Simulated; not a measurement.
**C2H8FNSi: one molecule under many settings**

How do the results and run time of C2H8FNSi respond when the settings are drawn wide?

Method: the settings change from run to run; program: unnamed code, Gaussian basis.

**1. The geometry**

The structure was relaxed beforehand with PBE0-D4 in a triple-zeta def2 set.

SMILES `CC[SiH](N)F`, 13 atoms, charge 0, spin multiplicity 1.

Atoms are counted from 1 here; the program's logs count them from 0.

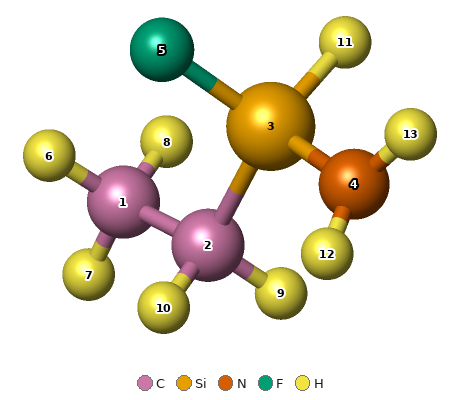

The geometry (carbon pink, silicon amber, nitrogen orange, fluorine teal, hydrogen yellow); atoms are numbered from 1 in the order of the file.

**2. wPBEh/cc-pVDZ**

This run has multiplicity 3, restricted open-shell orbitals, atoms shaken by 0.15 Å.

Contents of in.yaml:

```yaml
crystal:
  periodic: [false, false, false]
  atoms:
    - {symbol: C, position_ang: [-0.426684, -0.902455, 1.484662]}
    - {symbol: C, position_ang: [0.454837, -0.486928, 0.819237]}
    - {symbol: Si, position_ang: [-0.215574, 0.368115, -0.793260]}
    - {symbol: N, position_ang: [0.728689, 1.020417, -1.697980]}
    - {symbol: F, position_ang: [-1.512825, 1.434339, -0.384979]}
    - {symbol: H, position_ang: [-1.070937, -0.300362, 2.098021]}
    - {symbol: H, position_ang: [0.382718, -1.523892, 2.282870]}
    - {symbol: H, position_ang: [-1.299403, -1.577726, 1.352634]}
    - {symbol: H, position_ang: [1.235464, -1.036061, -0.023037]}
    - {symbol: H, position_ang: [1.076387, 0.359943, 1.280067]}
    - {symbol: H, position_ang: [-0.814263, -0.631910, -1.690269]}
    - {symbol: H, position_ang: [1.715104, 1.509747, -1.233784]}
    - {symbol: H, position_ang: [0.759636, 1.722067, -2.790843]}
basis:
  gaussian: {orbitals: cc-pVDZ}
magnetization: {spin_polarized: false, initial_magnetization: 2}
hamiltonian: {xc: {name: wPBEh}}
```

Launch:

```
$ dft run in.yaml --threads 4 --pin off --events-out ev --progress --plain --max-ram 10444MiB
```

Standard output:

```text
Functional definition: wPBEh
  name "wPBEh"
  cite "Heyd, Scuseria & Ernzerhof, J. Chem. Phys. 118, 8207 (2003) doi:10.1063/1.1564060"
  cite "Krukau, Vydrov, Izmaylov & Scuseria, J. Chem. Phys. 125, 224106 (2006) doi:10.1063/1.2404663"
  cite "Heyd & Scuseria, J. Chem. Phys. 120, 7274 (2004) doi:10.1063/1.1668634"
  cite "Ernzerhof & Perdew, J. Chem. Phys. 109, 3313 (1998) doi:10.1063/1.476928"
  cite "Perdew, Burke & Ernzerhof, Phys. Rev. Lett. 77, 3865 (1996) doi:10.1103/PhysRevLett.77.3865"
  parent pbe
  parameter a = 0.25
  parameter omega = 0.11/bohr
  exchange = wpbe_x - a*pbe_x_sr(omega) + a*exact_x_sr(omega)
  correlation = pbe_c
1056 factors; integrals over basis functions are off by at most 9.8e-4 eV
105 factors; integrals over basis functions are off by at most 3.3e-7 eV
mean field evaluation 1: about -14255.2917 eV, gradient 7.7e1 eV
mean field evaluation 2: about -14255.5808 eV, gradient 7.6e1 eV
mean field evaluation 4: about -14260.9503 eV, gradient 4.9e1 eV
mean field evaluation 8: about -14268.9189 eV, gradient 1.0e0 eV
mean field evaluation 16: about -14268.9532 eV, gradient 5.5e-4 eV
mean field evaluation 32: about -14267.3432 eV, gradient 9.0e0 eV
mean field evaluation 64: about -14268.8438 eV, gradient 6.7e-1 eV
mean field evaluation 96: about -14266.1572 eV, gradient 7.3e0 eV
mean field -14268.95318489 eV, -524.3743577008 hartree, gradient 7.3e-6 eV, S^2 2.000000; 9 other end points of the search recorded, 0 dependent functions left out
reference -14268.95322541 eV, -524.3743591899 hartree; 26, 24 occupied and 88, 90 virtual orbitals, 1056 factors
Total energy: -14268.95322541 eV, -524.3743591899 hartree
```

It took 12 s on 4 threads of Arm Neoverse V2, shared host; peak memory 0.37 GiB.

**3. B97/def2-SVPD**

This run has multiplicity 3, a grid of angular degree 47.

Contents of in.yaml:

```yaml
crystal:
  periodic: [false, false, false]
  atoms:
    - {symbol: C, position_ang: [-0.518921, -1.028262, 1.569676]}
    - {symbol: C, position_ang: [0.468522, -0.417817, 0.577347]}
    - {symbol: Si, position_ang: [-0.340983, 0.435531, -0.861945]}
    - {symbol: N, position_ang: [0.833205, 1.192712, -1.832359]}
    - {symbol: F, position_ang: [-1.419510, 1.461490, -0.245448]}
    - {symbol: H, position_ang: [-1.177818, -0.266529, 1.991768]}
    - {symbol: H, position_ang: [-0.003066, -1.519102, 2.398333]}
    - {symbol: H, position_ang: [-1.154071, -1.777958, 1.090270]}
    - {symbol: H, position_ang: [1.139443, -1.184896, 0.175636]}
    - {symbol: H, position_ang: [1.113761, 0.309675, 1.085127]}
    - {symbol: H, position_ang: [-1.127357, -0.468177, -1.736996]}
    - {symbol: H, position_ang: [1.588847, 1.723862, -1.431796]}
    - {symbol: H, position_ang: [0.618347, 1.504871, -2.764814]}
basis:
  gaussian: {orbitals: def2-SVPD, final_grid: {core_spheres: 20, valence_spheres: 16, degree: 47}}
magnetization: {spin_polarized: true, initial_magnetization: 2}
hamiltonian: {xc: {name: B97}}
output: {forces: true}
```

The command is unchanged.

Standard output (excerpt; [...] marks lines left out):

```text
Functional definition: B97
  name "B97"
  cite "Becke, J. Chem. Phys. 107, 8554 (1997) doi:10.1063/1.475007"
[...]
      + integral(e_c_pw_opposite_spin*poly(b97_u_opposite, cos0, cos1, cos2))
1447 factors; their error is unknown
[...]
mean field -14275.12882970 eV, -524.6013084617 hartree, gradient 3.8e-5 eV, S^2 2.003346; 3 other end points of the search recorded, 0 dependent functions left out
[...]
reference -14275.12889261 eV, -524.6013107736 hartree; 26, 24 occupied and 145, 147 virtual orbitals, 1447 factors
Total energy: -14275.12889261 eV, -524.6013107736 hartree
Atom 0 at    -0.518921    -1.028262     1.569676 Å, force    -0.238075    -0.066961    -0.073042 eV/Å
Atom 1 at     0.468522    -0.417817     0.577347 Å, force     0.247590     0.106145    -0.039266 eV/Å
Atom 2 at    -0.340983     0.435531    -0.861945 Å, force    -2.453030    -3.274489     1.902479 eV/Å
Atom 3 at     0.833205     1.192712    -1.832359 Å, force     0.431309     0.948816    -0.407001 eV/Å
Atom 4 at    -1.419510     1.461490    -0.245448 Å, force    -0.486778     1.112693     0.153627 eV/Å
Atom 5 at    -1.177818    -0.266529     1.991768 Å, force    -0.163648     0.198674     0.129261 eV/Å
Atom 6 at    -0.003066    -1.519102     2.398333 Å, force     0.200127    -0.108771     0.189929 eV/Å
Atom 7 at    -1.154071    -1.777958     1.090270 Å, force    -0.189392    -0.222548    -0.109691 eV/Å
Atom 8 at     1.139443    -1.184896     0.175636 Å, force     0.281956    -0.250471    -0.082451 eV/Å
Atom 9 at     1.113761     0.309675     1.085127 Å, force     0.168286     0.110102     0.069315 eV/Å
Atom 10 at    -1.127357    -0.468177    -1.736996 Å, force     0.135328    -0.004836     0.038600 eV/Å
Atom 11 at     1.588847     1.723862    -1.431796 Å, force     2.452493     1.110820     1.114945 eV/Å
Atom 12 at     0.618347     1.504871    -2.764814 Å, force    -0.386165     0.340825    -2.886704 eV/Å
Dipole moment:     0.109477    -0.513630     0.313254 e Å
```

Run time: 13 s. Hardware: 4 threads of Arm Neoverse V2, shared host; peak memory 0.64 GiB.

Largest force 4.512 eV/Å, dipole 2.94 D, ⟨S²⟩ 2.003.

**4. HF/x2c-TZVPPall**

Options: atoms shaken by 0.15 Å.

Contents of in.yaml:

```yaml
crystal:
  periodic: [false, false, false]
  atoms:
    - {symbol: C, position_ang: [-0.339324, -1.326636, 1.642535]}
    - {symbol: C, position_ang: [0.754090, -0.493945, 0.598634]}
    - {symbol: Si, position_ang: [-0.128905, 0.667090, -0.896903]}
    - {symbol: N, position_ang: [0.690728, 1.201832, -1.922930]}
    - {symbol: F, position_ang: [-1.424570, 1.508995, -0.290008]}
    - {symbol: H, position_ang: [-1.087576, -0.336586, 2.015504]}
    - {symbol: H, position_ang: [-0.006966, -1.503055, 2.427733]}
    - {symbol: H, position_ang: [-1.550744, -1.683853, 1.094982]}
    - {symbol: H, position_ang: [1.113665, -1.327276, 0.244770]}
    - {symbol: H, position_ang: [1.171216, 0.282991, 1.114574]}
    - {symbol: H, position_ang: [-0.829554, -0.473172, -1.609621]}
    - {symbol: H, position_ang: [1.492595, 1.777359, -1.401895]}
    - {symbol: H, position_ang: [0.709653, 1.432354, -2.767480]}
basis:
  gaussian: {orbitals: x2c-TZVPPall}
hamiltonian: {xc: {name: HF}}
```

The command is unchanged.

Standard output:

```text
Functional definition: HF
  name "HF"
  cite "Fock, Z. Phys. 61, 126 (1930) doi:10.1007/BF01340294"
  parent pbe
  exchange = exact_x
  correlation = 0
1666 factors; their error is unknown
mean field evaluation 1: about -14249.6343 eV, gradient 5.0e1 eV
mean field evaluation 2: about -14253.7192 eV, gradient 2.5e1 eV
mean field evaluation 4: about -14254.8856 eV, gradient 1.2e0 eV
mean field evaluation 8: about -14255.0568 eV, gradient 8.3e-2 eV
mean field -14255.05683568 eV, -523.8636762867 hartree, gradient 2.3e-5 eV, S^2 0.000000; 0 other end points of the search recorded, 0 dependent functions left out
reference -14255.05683568 eV, -523.8636762867 hartree; 25, 25 occupied and 253, 253 virtual orbitals, 1666 factors
Total energy: -14255.05683568 eV, -523.8636762867 hartree
Relativity: scalar
```

Run time: 1.6 s. Hardware: 4 threads of Arm Neoverse V2, shared host; peak memory 0.56 GiB.

**5. wB97/cc-pVTZ-DK**

Contents of in.yaml:

```yaml
crystal:
  periodic: [false, false, false]
  atoms:
    - {symbol: C, position_ang: [-0.518921, -1.028262, 1.569676]}
    - {symbol: C, position_ang: [0.468522, -0.417817, 0.577347]}
    - {symbol: Si, position_ang: [-0.340983, 0.435531, -0.861945]}
    - {symbol: N, position_ang: [0.833205, 1.192712, -1.832359]}
    - {symbol: F, position_ang: [-1.419510, 1.461490, -0.245448]}
    - {symbol: H, position_ang: [-1.177818, -0.266529, 1.991768]}
    - {symbol: H, position_ang: [-0.003066, -1.519102, 2.398333]}
    - {symbol: H, position_ang: [-1.154071, -1.777958, 1.090270]}
    - {symbol: H, position_ang: [1.139443, -1.184896, 0.175636]}
    - {symbol: H, position_ang: [1.113761, 0.309675, 1.085127]}
    - {symbol: H, position_ang: [-1.127357, -0.468177, -1.736996]}
    - {symbol: H, position_ang: [1.588847, 1.723862, -1.431796]}
    - {symbol: H, position_ang: [0.618347, 1.504871, -2.764814]}
basis:
  gaussian: {orbitals: cc-pVTZ-DK}
hamiltonian: {xc: {name: wB97}}
output: {forces: true}
```

Same command.

Standard output (excerpt; [...] marks lines left out):

```text
Functional definition: wB97
  name "wB97"
  cite "Chai & Head-Gordon, J. Chem. Phys. 128, 084106 (2008) doi:10.1063/1.2834918"
  cite "Becke, J. Chem. Phys. 107, 8554 (1997) doi:10.1063/1.475007"
[...]
  # The coefficients of nought are those of the uniform gas.
[...]
      + integral(e_c_pw_opposite_spin*poly(b97_u_opposite, 1, cos1, cos2, cos3, cos4))
1403 factors; their error is unknown
467 factors; integrals over basis functions are off by at most 2.0e-5 eV
[...]
mean field -14314.21236310 eV, -526.0376018222 hartree, gradient 3.9e-5 eV, S^2 0.000000; 0 other end points of the search recorded, 0 dependent functions left out
[...]
reference -14314.21235181 eV, -526.0376014073 hartree; 25, 25 occupied and 241, 241 virtual orbitals, 1403 factors
Total energy: -14314.21235181 eV, -526.0376014073 hartree
Relativity: scalar
[...]
Atom 3 at     0.833205     1.192712    -1.832359 Å, force     0.176829     0.147122    -0.153293 eV/Å
Atom 4 at    -1.419510     1.461490    -0.245448 Å, force    -0.375945     0.371038     0.234172 eV/Å
Atom 5 at    -1.177818    -0.266529     1.991768 Å, force     0.003400     0.004561    -0.009243 eV/Å
Atom 6 at    -0.003066    -1.519102     2.398333 Å, force    -0.015380     0.009173    -0.016138 eV/Å
Atom 7 at    -1.154071    -1.777958     1.090270 Å, force     0.003982     0.005852    -0.006896 eV/Å
Atom 8 at     1.139443    -1.184896     0.175636 Å, force    -0.017177     0.013282     0.024222 eV/Å
Atom 9 at     1.113761     0.309675     1.085127 Å, force    -0.019386    -0.024851    -0.009817 eV/Å
Atom 10 at    -1.127357    -0.468177    -1.736996 Å, force    -0.004325    -0.003850     0.018952 eV/Å
Atom 11 at     1.588847     1.723862    -1.431796 Å, force    -0.024869    -0.012737    -0.014931 eV/Å
Atom 12 at     0.618347     1.504871    -2.764814 Å, force     0.016107    -0.004873     0.033248 eV/Å
Dipole moment:     0.363002    -0.003829    -0.091809 e Å
```

It took 7.5 s on 4 threads of Arm Neoverse V2, shared host; peak memory 0.57 GiB.

Largest force 0.578 eV/Å, dipole 1.80 D.

**6. r2SCAN50/ANO-RCC-VTZP**

This run has atoms shaken by 0.15 Å, D3(BJ) dispersion, high accuracy.

Contents of in.yaml:

```yaml
crystal:
  periodic: [false, false, false]
  atoms:
    - {symbol: C, position_ang: [-0.464528, -0.911567, 1.588047]}
    - {symbol: C, position_ang: [0.615420, -0.408903, 0.530877]}
    - {symbol: Si, position_ang: [-0.186587, 0.672121, -0.912653]}
    - {symbol: N, position_ang: [0.969616, 1.089114, -1.817164]}
    - {symbol: F, position_ang: [-1.621087, 1.622499, -0.150047]}
    - {symbol: H, position_ang: [-1.349143, -0.412310, 1.961071]}
    - {symbol: H, position_ang: [0.059919, -1.591887, 2.353223]}
    - {symbol: H, position_ang: [-0.868149, -1.779403, 0.961833]}
    - {symbol: H, position_ang: [1.374499, -1.248330, -0.029814]}
    - {symbol: H, position_ang: [1.242162, 0.197645, 1.119105]}
    - {symbol: H, position_ang: [-1.130312, -0.575160, -1.875868]}
    - {symbol: H, position_ang: [1.361270, 1.977601, -1.558074]}
    - {symbol: H, position_ang: [0.476235, 1.637569, -3.028748]}
basis:
  gaussian: {orbitals: ANO-RCC-VTZP}
hamiltonian: {xc: {name: r2SCAN50}, dispersion: d3bj}
accuracy: high
```

Launched as before.

Standard output (excerpt; [...] marks lines left out):

```text
Warning: the engine holds no damping parameters fitted to this dispersion correction and functional, so the run takes those fitted to r2scan50 beside the three-body term, which d3bj leaves out (hamiltonian.dispersion, under Limitations)
Functional definition: r2SCAN50
  name "r2SCAN50"
  cite "Bursch, Neugebauer, Ehlert & Grimme, J. Chem. Phys. 156, 134105 (2022) doi:10.1063/5.0086040"
  cite "Furness, Kaplan, Ning, Perdew & Sun, J. Phys. Chem. Lett. 11, 8208 (2020) doi:10.1021/acs.jpclett.0c02405"
  cite "Furness, Kaplan, Ning, Perdew & Sun, J. Phys. Chem. Lett. 11, 9248 (2020) doi:10.1021/acs.jpclett.0c03077"
  parent r2scan
[...]
5181 factors; integrals over basis functions are off by at most 3.6e-9 eV
[...]
mean field -14304.25784723 eV, -525.6717801114 hartree, gradient 4.4e-8 eV, S^2 0.000000; 0 other end points of the search recorded, 0 dependent functions left out
reference -14304.25784863 eV, -525.6717801628 hartree; 25, 25 occupied and 241, 241 virtual orbitals, 5181 factors
Total energy: -14304.35700685 eV, -525.6754241602 hartree
Relativity: scalar
```

It took 96 s on 4 threads of Arm Neoverse V2, shared host; peak memory 2.8 GiB.

**7. revPBE/ANO-RCC-VTZP**

Options: unrestricted orbitals, D3(BJ) dispersion.

Contents of in.yaml:

```yaml
crystal:
  periodic: [false, false, false]
  atoms:
    - {symbol: C, position_ang: [-0.518921, -1.028262, 1.569676]}
    - {symbol: C, position_ang: [0.468522, -0.417817, 0.577347]}
    - {symbol: Si, position_ang: [-0.340983, 0.435531, -0.861945]}
    - {symbol: N, position_ang: [0.833205, 1.192712, -1.832359]}
    - {symbol: F, position_ang: [-1.419510, 1.461490, -0.245448]}
    - {symbol: H, position_ang: [-1.177818, -0.266529, 1.991768]}
    - {symbol: H, position_ang: [-0.003066, -1.519102, 2.398333]}
    - {symbol: H, position_ang: [-1.154071, -1.777958, 1.090270]}
    - {symbol: H, position_ang: [1.139443, -1.184896, 0.175636]}
    - {symbol: H, position_ang: [1.113761, 0.309675, 1.085127]}
    - {symbol: H, position_ang: [-1.127357, -0.468177, -1.736996]}
    - {symbol: H, position_ang: [1.588847, 1.723862, -1.431796]}
    - {symbol: H, position_ang: [0.618347, 1.504871, -2.764814]}
basis:
  gaussian: {orbitals: ANO-RCC-VTZP}
magnetization: {spin_polarized: true, initial_magnetization: 0}
hamiltonian: {xc: {name: revPBE}, dispersion: d3bj}
output: {forces: true}
```

The command is unchanged.

Standard output (excerpt; [...] marks lines left out):

```text
Functional definition: revPBE
  name "revPBE"
  cite "Zhang & Yang, Phys. Rev. Lett. 80, 890 (1998) doi:10.1103/PhysRevLett.80.890"
  cite "Perdew, Burke & Ernzerhof, Phys. Rev. Lett. 77, 3865 (1996) doi:10.1103/PhysRevLett.77.3865"
[...]
1689 factors; their error is unknown
[...]
mean field -14312.18359149 eV, -525.9630458408 hartree, gradient 2.9e-5 eV, S^2 0.000000; 0 other end points of the search recorded, 0 dependent functions left out
[...]
reference -14312.18368200 eV, -525.9630491671 hartree; 25, 25 occupied and 241, 241 virtual orbitals, 1689 factors
Total energy: -14312.83498721 eV, -525.9869841919 hartree
Relativity: scalar
Atom 0 at    -0.518921    -1.028262     1.569676 Å, force    -0.097922    -0.064422     0.105951 eV/Å
Atom 1 at     0.468522    -0.417817     0.577347 Å, force     0.161172    -0.006397    -0.017918 eV/Å
[...]
Atom 3 at     0.833205     1.192712    -1.832359 Å, force     0.260992    -0.036357    -0.196275 eV/Å
Atom 4 at    -1.419510     1.461490    -0.245448 Å, force    -0.721743     0.677638     0.392862 eV/Å
Atom 5 at    -1.177818    -0.266529     1.991768 Å, force    -0.131279     0.142242     0.089576 eV/Å
Atom 6 at    -0.003066    -1.519102     2.398333 Å, force     0.102179    -0.103599     0.174908 eV/Å
Atom 7 at    -1.154071    -1.777958     1.090270 Å, force    -0.129303    -0.149536    -0.093761 eV/Å
Atom 8 at     1.139443    -1.184896     0.175636 Å, force     0.133197    -0.144325    -0.070790 eV/Å
Atom 9 at     1.113761     0.309675     1.085127 Å, force     0.129489     0.140242     0.090572 eV/Å
Atom 10 at    -1.127357    -0.468177    -1.736996 Å, force    -0.079676    -0.108484    -0.110696 eV/Å
Atom 11 at     1.588847     1.723862    -1.431796 Å, force     0.258853     0.187714     0.120841 eV/Å
Atom 12 at     0.618347     1.504871    -2.764814 Å, force    -0.053906     0.124152    -0.316084 eV/Å
Dipole moment:     0.362214    -0.016413    -0.077376 e Å
```

Wall time 10 s (4 threads of Arm Neoverse V2, shared host); peak memory 0.62 GiB.

Largest force 1.065 eV/Å, dipole 1.78 D, ⟨S²⟩ 0.000.

**8. HF/pcseg-2**

Set apart from the defaults: atoms shaken by 0.03 Å, high accuracy.

Contents of in.yaml:

```yaml
crystal:
  periodic: [false, false, false]
  atoms:
    - {symbol: C, position_ang: [-0.513651, -0.962258, 1.566842]}
    - {symbol: C, position_ang: [0.471889, -0.418916, 0.594628]}
    - {symbol: Si, position_ang: [-0.307201, 0.427051, -0.904925]}
    - {symbol: N, position_ang: [0.803551, 1.173250, -1.822203]}
    - {symbol: F, position_ang: [-1.396690, 1.443705, -0.259369]}
    - {symbol: H, position_ang: [-1.197349, -0.260768, 2.053295]}
    - {symbol: H, position_ang: [-0.002263, -1.472122, 2.369558]}
    - {symbol: H, position_ang: [-1.118925, -1.739737, 1.101709]}
    - {symbol: H, position_ang: [1.079201, -1.184042, 0.184063]}
    - {symbol: H, position_ang: [1.136195, 0.294669, 1.096817]}
    - {symbol: H, position_ang: [-1.105139, -0.510434, -1.741476]}
    - {symbol: H, position_ang: [1.541031, 1.756440, -1.430633]}
    - {symbol: H, position_ang: [0.631161, 1.544981, -2.749774]}
basis:
  gaussian: {orbitals: pcseg-2}
hamiltonian: {xc: {name: HF}}
accuracy: high
output: {forces: true}
```

The command is unchanged.

Standard output (excerpt; [...] marks lines left out):

```text
Functional definition: HF
  name "HF"
  cite "Fock, Z. Phys. 61, 126 (1930) doi:10.1007/BF01340294"
  parent pbe
[...]
4973 factors; integrals over basis functions are off by at most 2.2e-8 eV
[...]
mean field -14243.05830393 eV, -523.4227383776 hartree, gradient 6.8e-9 eV, S^2 0.000000; 0 other end points of the search recorded, 0 dependent functions left out
[...]
reference -14243.05830393 eV, -523.4227383776 hartree; 25, 25 occupied and 241, 241 virtual orbitals, 4973 factors
Total energy: -14243.05830393 eV, -523.4227383776 hartree
Atom 0 at    -0.513651    -0.962258     1.566842 Å, force    -1.030336    -1.313200     1.090526 eV/Å
Atom 1 at     0.471889    -0.418916     0.594628 Å, force     0.050910     2.023218    -0.891293 eV/Å
Atom 2 at    -0.307201     0.427051    -0.904925 Å, force    -2.630222    -0.804351     2.400461 eV/Å
Atom 3 at     0.803551     1.173250    -1.822203 Å, force     2.663955     2.708202    -2.148377 eV/Å
Atom 4 at    -1.396690     1.443705    -0.259369 Å, force     0.655834    -0.588464    -0.605555 eV/Å
Atom 5 at    -1.197349    -0.260768     2.053295 Å, force     0.390833     0.085915    -0.562203 eV/Å
Atom 6 at    -0.002263    -1.472122     2.369558 Å, force     0.129630    -0.047599     0.240873 eV/Å
Atom 7 at    -1.118925    -1.739737     1.101709 Å, force    -0.130999     0.213967     0.025870 eV/Å
Atom 8 at     1.079201    -1.184042     0.184063 Å, force     0.659242    -0.824252    -0.065947 eV/Å
Atom 9 at     1.136195     0.294669     1.096817 Å, force    -0.077658    -0.193718    -0.261033 eV/Å
Atom 10 at    -1.105139    -0.510434    -1.741476 Å, force     0.191152     0.238990     0.125551 eV/Å
Atom 11 at     1.541031     1.756440    -1.430633 Å, force    -0.748515    -0.841096    -0.107436 eV/Å
Atom 12 at     0.631161     1.544981    -2.749774 Å, force    -0.123827    -0.657611     0.758562 eV/Å
Dipole moment:     0.435188     0.027553    -0.197856 e Å
```

Run time: 21 s. Hardware: 4 threads of Arm Neoverse V2, shared host; peak memory 2.1 GiB.

Largest force 4.364 eV/Å, dipole 2.30 D.

(Continued in part 2 of 2.)
